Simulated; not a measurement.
# Effective band structure of MgPd₃

MgPd₃ in the tetragonal space group I4/mmm; a = 3.931 Å and c = 15.792 Å. Its primitive cell is 8 times as large as that of a simpler lattice with one atom a cell, if the elements that take turns on its sites are counted as one. The map shows how much of each wave vector k of the small cell the states hold. For this picture levels are drawn 160 meV wide (full width at half height); bright means much weight. Taken from an LDA calculation by the program (a plane-wave cutoff of 420 eV and 12 × 12 × 12 k-points). Zero is the Fermi level. Labels are those of the small cell's zone, taken as ideal.

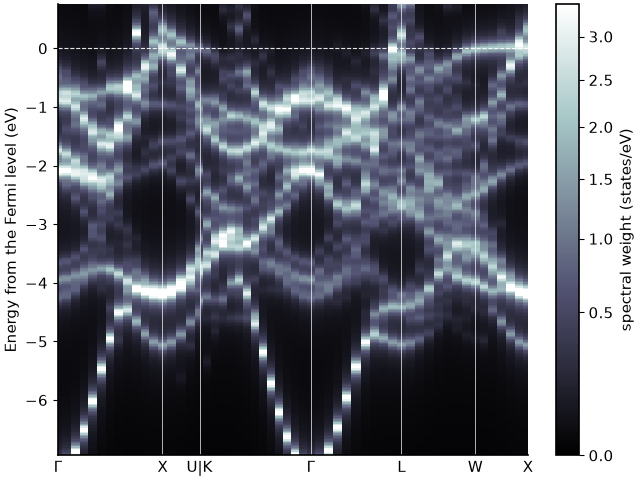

Levels that hold at least 0.8 of a state, those at one energy counted together, carry 4 % of the filled weight down to −5.0 eV, fragments under one half 74 %. Levels that share a state thus hold most of the filled weight in this range. Deeper bands aren't counted, and may be mixed less or more.

**Why are some of the bands faint?** The true cell is eight times as large, so eight wave vectors of the small cell fold onto one, and the order mixes their states. A state's shares over them add up to one. A state that is faint here has its weight at the others.

At this cell the functional itself gives a pressure of −8 GPa. Spin–orbit coupling is left out. The structure is taken as given: this run doesn't tell whether it is the form that the compound takes at room conditions.

The run (SCF, states at listed k-points, bands and DOS, LDA, MgPd3, 8 atoms, k-mesh 12×12×12, cutoff 420 eV, dense mesh 18×18×18) took 59 s on 4 threads of Intel Xeon Platinum 8488C (Sapphire Rapids), shared host.
